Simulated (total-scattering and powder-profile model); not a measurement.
# How small crystallites broaden the lines of Sr₂CrN₃

Sr₂CrN₃ in the triclinic space group P1̄, a = 5.718 Å, b = 5.954 Å, c = 6.659 Å, α = 72.7°, β = 68.0° and γ = 64.4°. The lines were simulated for Mo Kα₁ and Kα₂ radiation with everything equal but the crystallites: large ones, ones of 30 nm and 20 nm, and ones with a microstrain of 0.4 %. The left panel shows the shape that the simulation gives one line, without its neighbours; the right one shows the widths of all lines. All widths are those of the Kα₁ line alone; the Kα₂ line beside it widens the peak that is measured.

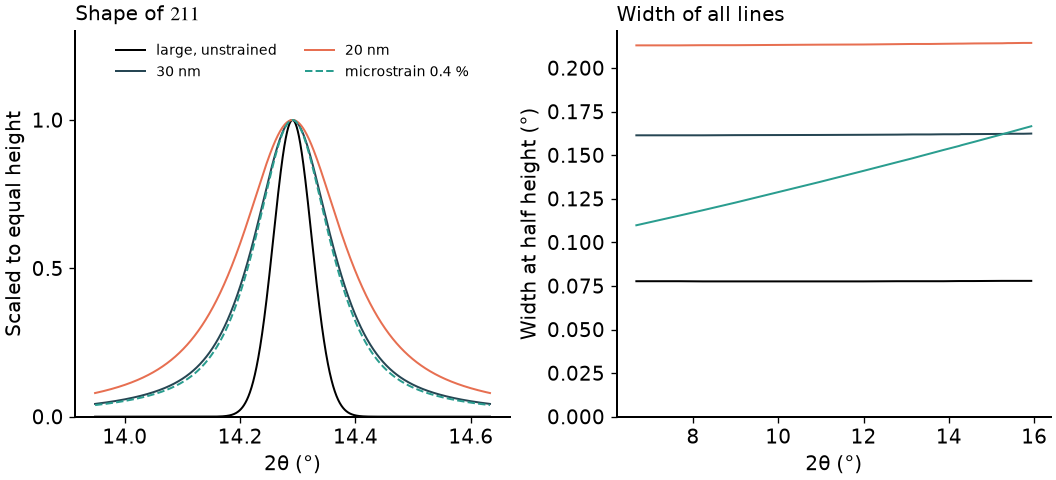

(211) at 14.3° is 0.078° wide for large, unstrained crystallites, which is the instrument's share, and 0.214° for crystallites of 20 nm. Scherrer's formula D = 0.9λ/(β cos θ), with the difference of 0.136° as β, gives 27 nm against the 20 nm put in; the two widths don't simply add, since the instrument's part is Gaussian and that of the size Lorentzian. Microstrain, a spread of the lattice constants, broadens lines by 4ε tan θ and so acts most at high angles (0.110° to 0.167° wide over this range at 0.4 %), while the size broadens them by 1/cos θ, nearly evenly at low angles. That difference tells the two apart.
